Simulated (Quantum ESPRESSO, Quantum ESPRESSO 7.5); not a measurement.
# Mg(0001) under a row of overlayers

Which overlayers raise and which lower the work function of Mg(0001), and does electronegativity predict it?

Program: Quantum ESPRESSO 7.5. Level of theory: plane-wave DFT, LDA, GBRV ultrasoft pseudopotentials (geometry by pw.x at PBE, GBRV ultrasoft). Results are calculated unless marked as measured.

Experimental background.

“Anisotropic work function of elemental crystals” (2019, arxiv:1902.07811) quotes from earlier work for Mg (polycrystalline sample, no single face): work function, loosely compared (polycrystalline sample, no single face) 3.66 eV.

### 1. The starting structure

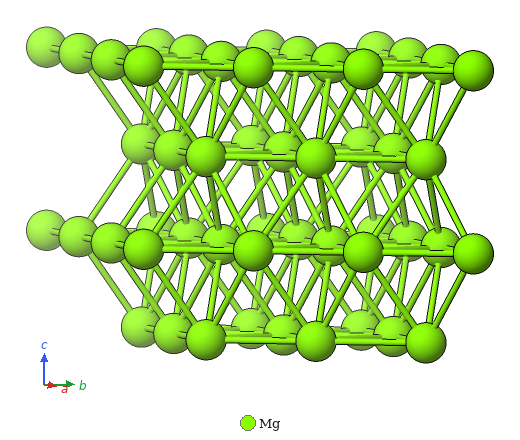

The starting structure, seen from the side, with the c axis up (magnesium green). 3×3×1 cells are drawn. Some periodic images of atoms are drawn too.

The cell holds 4 atoms: 4 Mg. Its edges and angles: a = 3.210 Å, b = 3.210 Å, c = 23.820 Å, α = 90.0°, β = 90.0°, γ = 60.0°. It derives from Mg. Vacuum lies along c.

This is the clean slab. Each overlayer is one atom a surface cell, set on the top site and held there by symmetry.

### 2. Relaxing the ions, clean face, with nosym = False

A first try, with the settings that serve most slabs.

Contents of clean.relax.try.in:

```
&control
  prefix = 'clean.relax'
  outdir = './out'
  pseudo_dir = './pseudo'
  nstep = 40
  forc_conv_thr = 0.001
  calculation = 'relax'
/
&system
  ibrav = 0
  nat = 4
  ntyp = 1
  ecutwfc = 40
  ecutrho = 200
  occupations = 'smearing'
  smearing = 'mv'
  degauss = 0.02
/
&electrons
  conv_thr = 1e-07
  mixing_beta = 0.4
  electron_maxstep = 120
  mixing_mode = 'local-TF'
/
&ions
/
ATOMIC_SPECIES
  Mg  24.3050  mg_pbe_v1.4.uspp.F.UPF
CELL_PARAMETERS angstrom
  3.21000000000000 0.00000000000000 0.00000000000000
  1.60500000000000 2.77994154614805 0.00000000000000
  0.00000000000000 0.00000000000000 23.81956000000000
ATOMIC_POSITIONS crystal
  Mg  0.666666666700 0.666666666700 0.335858428955 0 0 0
  Mg  0.000000000000 0.000000000000 0.445286142985 0 0 0
  Mg  0.666666666700 0.666666666700 0.554713857015
  Mg  0.000000000000 0.000000000000 0.664141571045
K_POINTS automatic
  12 12 1 0 0 0
```

Run with:

```sh
OMP_NUM_THREADS=1 mpirun -n 4 pw.x -nk 4 -in clean.relax.try.in > clean.relax.try.out
```

What it wrote:

```text
Program PWSCF v.7.5 starts
[citation notice left out]

     Parallel version (MPI & OpenMP), running on       4 processor cores
     Number of MPI processes:                 4
     Threads/MPI process:                     1

     MPI processes distributed on     1 nodes
[...]
Current dimensions of program PWSCF are:
     Max number of different atomic species (ntypx) = 10
     Max number of k-points (npk) =  40000
     Max angular momentum in pseudopotentials (lmaxx) =  4
     Message from routine setup:
     using ibrav=0 with symmetry is DISCOURAGED, use correct ibrav instead

     K-points division:     npool     =       4
     Subspace diagonalization in iterative solution of the eigenvalue problem:
     a serial algorithm will be used

     G-vector sticks info
     --------------------
     sticks:   dense  smooth     PW     G-vecs:    dense   smooth      PW
     Sum         511     409    121                68669    49021    8633

     Using Slab Decomposition

     bravais-lattice index     =            0
     lattice parameter (alat)  =       6.0660  a.u.
     unit-cell volume          =    1434.4025 (a.u.)^3
     number of atoms/cell      =            4
     number of atomic types    =            1
     number of electrons       =        40.00
     number of Kohn-Sham states=           24
     kinetic-energy cutoff     =      40.0000  Ry
     charge density cutoff     =     200.0000  Ry
     scf convergence threshold =      1.0E-07
     mixing beta               =       0.4000
     number of iterations used =            8  local-TF  mixing
     energy convergence thresh.=      1.0E-04
     force convergence thresh. =      1.0E-03
     Exchange-correlation=  SLA  PW   PBX  PBC
                           (   1   4   3   4   0   0   0)
     nstep                     =           40

[...]
PseudoPot. # 1 for Mg read from file:
     ./pseudo/mg_pbe_v1.4.uspp.F.UPF
     Pseudo is Ultrasoft, Zval = 10.0
     Generated by new atomic code, or converted to UPF format
     Using radial grid of  821 points,  7 beta functions with:
                l(1) =   0
                l(2) =   0
                l(3) =   0
                l(4) =   1
                l(5) =   1
                l(6) =   2
                l(7) =   2
     Q(r) pseudized with  8 coefficients,  rinner =    1.200   1.200   1.200
                                                       1.200   1.200

     atomic species   valence    mass     pseudopotential
     Mg               10.00    24.30500     Mg( 1.00)

     12 Sym. Ops., with inversion, found ( 6 have fractional translation)

   Cartesian axes

     site n.     atom                  positions (alat units)
         1        Mg     tau(   1) = (   1.0000000   0.5773503   2.4922118  )
[...]
negative rho (up, down):  1.985E-03 0.000E+00

     total cpu time spent up to now is        3.5 secs

     total energy              =    -501.41175403 Ry
     estimated scf accuracy    <       0.60690572 Ry

     iteration #  2     ecut=    40.00 Ry     beta= 0.40
[...]
negative rho (up, down):  8.067E-03 0.000E+00

[...]
total energy              =    -501.21506881 Ry
     estimated scf accuracy    <       0.30928103 Ry

[...]
iteration # 11     ecut=    40.00 Ry     beta= 0.40
[...]
negative rho (up, down):  4.707E-05 0.000E+00

[...]
total energy              =    -501.24874692 Ry
     estimated scf accuracy    <       0.00000178 Ry

     iteration # 12     ecut=    40.00 Ry     beta= 0.40
[...]
negative rho (up, down):  4.023E-05 0.000E+00

[...]
End of self-consistent calculation

          k = 0.0000 0.0000 0.0000 (  6031 PWs)   bands (ev):

   -75.9627 -75.9627 -75.6981 -75.6968 -42.7522 -42.7522 -42.7086 -42.7086
   -42.7086 -42.7086 -42.4815 -42.4662 -42.4538 -42.4538 -42.4515 -42.4515
    -6.3081  -5.5354  -4.2413  -2.4825  -0.7265   1.4691   3.0542   4.1428

[...]
the Fermi energy is     0.2526 ev

!    total energy              =    -501.24874628 Ry
     estimated scf accuracy    <       0.00000002 Ry
     smearing contrib. (-TS)   =      -0.00105107 Ry
     internal energy E=F+TS    =    -501.24769521 Ry

     The total energy is F=E-TS. E is the sum of the following terms:
     one-electron contribution =   -1975.80421573 Ry
     hartree contribution      =     971.17182545 Ry
     xc contribution           =     -67.40004624 Ry
     ewald contribution        =     570.78474131 Ry

     convergence has been achieved in  12 iterations

     Forces acting on atoms (cartesian axes, Ry/au):

     atom    1 type  1   force =     0.00000000   -0.00000000   -0.00153864
     atom    2 type  1   force =     0.00000000    0.00000000    0.00152312
     atom    3 type  1   force =     0.00000000    0.00000000   -0.00152312
     atom    4 type  1   force =    -0.00000000    0.00000000    0.00153864

     Total force =     0.002165     Total SCF correction =     0.000421
     SCF correction compared to forces is large: reduce conv_thr to get better values

     BFGS Geometry Optimization
     Energy error            =      4.7E-06 Ry
     Gradient error          =      1.5E-03 Ry/Bohr

     number of scf cycles    =   1
     number of bfgs steps    =   0

     energy             new  =    -501.2487462764 Ry

     new trust radius        =       0.0015386413 bohr
     new conv_thr            =       0.0000001000 Ry

ATOMIC_POSITIONS (crystal)
Mg               0.6666666667        0.6666666667        0.3358584290    0   0   0
Mg               0.0000000000        0.0000000000        0.4452861430    0   0   0
Mg               0.6666666667        0.6666666667        0.5546800193
Mg              -0.0000000000        0.0000000000        0.6641757536

 %%%%%%%%%%%%%%%%%%%%%%%%%%%%%%%%%%%%%%%%%%%%%%%%%%%%%%%%%%%%%%%%%%%%%%%%%%%%%%
     Error in routine checkallsym (1):
     some of the original symmetry operations not satisfied
 %%%%%%%%%%%%%%%%%%%%%%%%%%%%%%%%%%%%%%%%%%%%%%%%%%%%%%%%%%%%%%%%%%%%%%%%%%%%%%

     stopping ...
[the rest left out]
```

It took 28 s on 4 MPI ranks of Arm Neoverse V1, shared host; peak memory 0.56 GiB.

This try failed: “checkallsym (1): some of the original symmetry operations not satisfied”.

The message: “checkallsym (1): some of the original symmetry operations not satisfied”. The slab starts symmetric, and holding atoms on one side alone breaks that symmetry at the first step; without symmetry the check falls away, at the price of more k points.

(Continued in part 2 of 12.)

[Logs are printed without paths, hosts, clocks, repeated set-up lines and the standing remarks that a program may print on its own settings, such as how far it seeks lower states.]

[Hosts, paths, dates, database ids (printed as entryN), source tags and the programs' standing remarks are cut or masked in the printed files.]

[Maps of the electrostatic potential energy from the unnamed code leave out the sawtooth potential of an applied field or a dipole correction, so their vacuum need not be flat; planar profiles and work functions include it.]
